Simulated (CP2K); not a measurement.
**CH2N2 (cyanamide): PBE/def2-TZVP**

What is the energy change on altering one bond length of CH2N2 (cyanamide) at PBE/def2-TZVP? 

The results are computed with CP2K 2026.2.

2 further runs of the same task are left out: 2 set aside as unsound or not needed.

**Measured values to compare with.**

From NIST CCCBDB, for the gas: dipole moment 4.32 D.

The runs below are set against these values where they give the same quantity.

### Step 1. The molecule

The species is CH2N2 (5 atoms), meant as a singlet with charge 0. SMILES: `N#CN`. Geometry: relaxed at PBE0-D4/def2-TZVP.

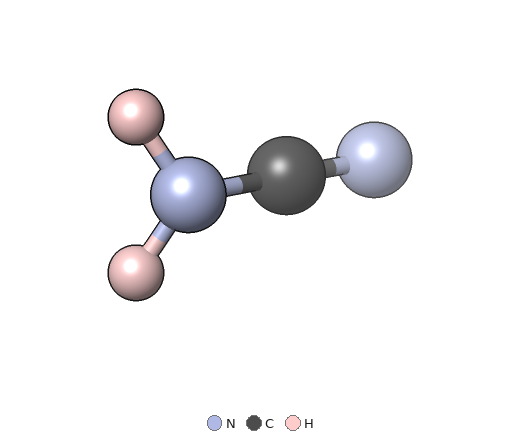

The structure, seen from a chosen angle (nitrogen light blue, carbon dark grey, hydrogen pink).

### Step 2. The energy at PBE/def2-TZVP

File job.inp:

```
&GLOBAL
    PROJECT_NAME job
    RUN_TYPE ENERGY
    PRINT_LEVEL MEDIUM
&END

&FORCE_EVAL
    METHOD QUICKSTEP
    &DFT
        BASIS_SET_FILE_NAME ./def2_tzvp.basis
        POTENTIAL_FILE_NAME POTENTIAL
        CHARGE 0
        MULTIPLICITY 1
        &QS
            METHOD GAPW
            EPS_DEFAULT 1.0E-10
        &END
        &MGRID
            CUTOFF 280
            REL_CUTOFF 50
            NGRIDS 4
        &END
        &POISSON
            PERIODIC NONE
            POISSON_SOLVER MULTIPOLE
        &END
        &SCF
            SCF_GUESS ATOMIC
            EPS_SCF 1.0E-06
            MAX_SCF 50
            &OT ON
                MINIMIZER DIIS
                PRECONDITIONER FULL_ALL
            &END
            &OUTER_SCF
                EPS_SCF 1.0E-06
                MAX_SCF 5
            &END
        &END
        &XC
            &XC_FUNCTIONAL
                &GGA_X_PBE
                &END
                &GGA_C_PBE
                &END
            &END
        &END
        &PRINT
            &MOMENTS
                PERIODIC F
                REFERENCE COM
                MAX_MOMENT 1
            &END
            &MO_CUBES
                NLUMO 3
                NHOMO -1
                WRITE_CUBE F
            &END
            &LOWDIN ON
            &END
            &HIRSHFELD OFF
            &END
        &END
    &END
    &SUBSYS
        &CELL
            ABC [angstrom] 8.3 9.5 9.3
            PERIODIC NONE
        &END
        &COORD
            N      4.823905     3.477065     5.811075
            C      4.592835     4.223805     4.961915
            N      4.368135     5.061425     3.946895
            H      3.476095     4.952695     3.488925
            H      4.619515     6.022935     4.118995
        &END
        &KIND N
            BASIS_SET def2-TZVP
            POTENTIAL ALL
            LEBEDEV_GRID 194
            RADIAL_GRID 100
        &END
        &KIND C
            BASIS_SET def2-TZVP
            POTENTIAL ALL
            LEBEDEV_GRID 194
            RADIAL_GRID 100
        &END
        &KIND H
            BASIS_SET def2-TZVP
            POTENTIAL ALL
            LEBEDEV_GRID 194
            RADIAL_GRID 100
        &END
    &END
&END
```

Run with:

```
OMP_NUM_THREADS=1 cp2k.psmp job.inp > job.out
```

The log of the run:

```text
CP2K| version string:                                       CP2K version 2026.2
[...]
 GLOBAL| Method name                                                        CP2K
[...]
 GLOBAL| Run type                                                         ENERGY
[...]
 DFT| Spin restricted Kohn-Sham (RKS) calculation                            RKS
 DFT| Multiplicity                                                             1
[...]
 DFT| Charge                                                                   0
[...]
 FUNCTIONAL| GGA_X_PBE:
[...]
 FUNCTIONAL| GGA_C_PBE:
[...]
 QS| Method:                                                                GAPW
[...]
 QS| Density cutoff [a.u.]:                                                140.0
[...]
 QS| Relative density cutoff [a.u.]:                                        25.0
[...]
                             - Atoms:                                          5
[...]
                             - Spherical basis functions:                    105
[...]
 Number of electrons:                                                         22
[...]
     1 OT DIIS     0.15E+00    0.9     0.18710613      -143.5192761998 -1.44E+02
[...]
     6 OT DIIS     0.15E+00    0.9     0.00000048      -148.6724230723 -3.28E-10
  *** SCF run converged in     6 steps ***
[...]
  Overlap energy of the core charge distribution:               0.00002942131282
  Self energy of the core charge distribution:               -127.53284802315918
  Core Hamiltonian energy:                                    -20.97238891166216
  Hartree energy:                                              45.52559622087723
  Exchange-correlation energy:                                 -7.71799573490388
[...]
                     Mulliken Population Analysis
 #  Atom  Element  Kind  Atomic population                           Net charge
       1     N        1          6.990548                              0.009452
       2     C        2          6.141683                             -0.141683
       3     N        1          7.394170                             -0.394170
       4     H        3          0.737096                              0.262904
       5     H        3          0.736503                              0.263497
 # Total charge                             22.000000                 -0.000000
[...]
  Dipole moment [Debye]
    X= -0.1620283E+01 Y=  0.3358421E+01 Z= -0.2768133E+01  Total=      4.6440148
[...]
 WARNING : did not converge in ot_eigensolver
 number of iterations          299  exceeded maximum
 current gradient / target gradient   3.5965399716501970E-004  /    1.0000000000000001E-005
[...]
 HOMO - LUMO gap [eV] :    5.978867
 ENERGY| Total FORCE_EVAL ( QS ) energy [hartree]           -148.672423072340138
[...]
```

Wall time 53 s (1 thread of Arm Neoverse V1, shared host); peak memory 0.46 GiB.

### Step 3. The distorted shape at the same level

File job.inp:

```
&global
  project_name job
  run_type ENERGY
  print_level MEDIUM
&end global
&force_eval
  method QUICKSTEP
  &dft
    basis_set_file_name ./def2_tzvp.basis
    potential_file_name POTENTIAL
    &qs
      method GAPW
      eps_default 1.0E-10
    &end qs
    &mgrid
      cutoff 280
      rel_cutoff 50
      ngrids 4
    &end mgrid
    &poisson
      periodic NONE
      poisson_solver MULTIPOLE
    &end poisson
    &scf
      scf_guess ATOMIC
      eps_scf 1.0E-06
      max_scf 50
      &ot
        minimizer DIIS
        preconditioner FULL_ALL
      &end ot
      &outer_scf
        eps_scf 1.0E-06
        max_scf 5
      &end outer_scf
    &end scf
    &xc
      &xc_functional
        &gga_x_pbe
        &end gga_x_pbe
        &gga_c_pbe
        &end gga_c_pbe
      &end xc_functional
    &end xc
    &print
      &moments
        periodic F
        reference COM
        max_moment 1
      &end moments
      &mo_cubes
        nlumo 3
        nhomo -1
        write_cube F
      &end mo_cubes
      &lowdin ON
      &end lowdin
      &hirshfeld OFF
      &end hirshfeld
    &end print
  &end dft
  &subsys
    &cell
      abc 8.4 9.8 9.6
      periodic NONE
    &end cell
    &coord
      N      4.907613     3.501412     6.113340
      C      4.676543     4.248152     5.264180
      N      4.384427     5.337079     3.944629
      H      3.492387     5.228348     3.486660
      H      4.635807     6.298588     4.116730
    &end coord
    &kind N
      basis_set def2-TZVP
      potential ALL
      lebedev_grid 194
      radial_grid 100
    &end kind
    &kind C
      basis_set def2-TZVP
      potential ALL
      lebedev_grid 194
      radial_grid 100
    &end kind
    &kind H
      basis_set def2-TZVP
      potential ALL
      lebedev_grid 194
      radial_grid 100
    &end kind
  &end subsys
&end force_eval
```

Run with:

```
OMP_NUM_THREADS=1 cp2k.psmp job.inp > job.out
```

The log of the run:

```text
CP2K| version string:                                       CP2K version 2026.2
[...]
 GLOBAL| Method name                                                        CP2K
[...]
 GLOBAL| Run type                                                         ENERGY
[...]
 DFT| Spin restricted Kohn-Sham (RKS) calculation                            RKS
 DFT| Multiplicity                                                             1
[...]
 DFT| Charge                                                                   0
[...]
 FUNCTIONAL| GGA_X_PBE:
[...]
 FUNCTIONAL| GGA_C_PBE:
[...]
 QS| Method:                                                                GAPW
[...]
 QS| Density cutoff [a.u.]:                                                140.0
[...]
 QS| Relative density cutoff [a.u.]:                                        25.0
[...]
                             - Atoms:                                          5
[...]
                             - Spherical basis functions:                    105
[...]
 Number of electrons:                                                         22
[...]
     1 OT DIIS     0.15E+00    0.9     0.21758008      -141.6068389954 -1.42E+02
[...]
     4 OT DIIS     0.15E+00    0.9     0.00000075      -148.6060727330 -1.57E-09
  *** SCF run converged in     4 steps ***
[...]
  Overlap energy of the core charge distribution:               0.00002899220878
  Self energy of the core charge distribution:               -127.53284802315918
  Core Hamiltonian energy:                                    -21.45015242168030
  Hartree energy:                                              45.99581108083440
  Exchange-correlation energy:                                 -7.56351098906789
[...]
                     Mulliken Population Analysis
 #  Atom  Element  Kind  Atomic population                           Net charge
       1     N        1          6.985638                              0.014362
       2     C        2          6.095174                             -0.095174
       3     N        1          7.438837                             -0.438837
       4     H        3          0.740262                              0.259738
       5     H        3          0.740089                              0.259911
 # Total charge                             22.000000                  0.000000
[...]
  Dipole moment [Debye]
    X= -0.1501732E+01 Y=  0.2917738E+01 Z= -0.2233760E+01  Total=      3.9696440
[...]
 WARNING : did not converge in ot_eigensolver
 number of iterations          299  exceeded maximum
 current gradient / target gradient   1.5022458434021192E-004  /    1.0000000000000001E-005
[...]
 HOMO - LUMO gap [eV] :    4.280585
 ENERGY| Total FORCE_EVAL ( QS ) energy [hartree]           -148.606072733013718
[...]
```

It took 54 s on 1 thread of Arm Neoverse V1, shared host; peak memory 0.48 GiB.

### Step 4. Results

Level: PBE/def2-TZVP.

| quantity | value |
| --- | --- |
| first shape: total energy | -148.67242 Eh |
| first shape: dipole moment | 4.64 D |
| first shape: HOMO energy | -6.61 eV |
| first shape: LUMO energy | -0.63 eV |
| first shape: HOMO–LUMO gap | 5.98 eV |
| distorted shape: total energy | -148.60607 Eh |
| distorted shape: dipole moment | 3.97 D |
| distorted shape: HOMO energy | -6.97 eV |
| distorted shape: LUMO energy | -2.69 eV |
| distorted shape: HOMO–LUMO gap | 4.28 eV |
| energy change with the C2–N3 bond stretched from 1.335 to 1.736 Å | 1.805 eV |

In words: With the C2–N3 bond stretched from 1.335 to 1.736 Å the energy rises by 1.81 eV (174 kJ/mol). The first shape isn't relaxed at this level, so the change isn't measured from a minimum. Experiment gives 4.32 D for the dipole moment (NIST CCCBDB), so the computed value is 0.32 D (8 %) too high.
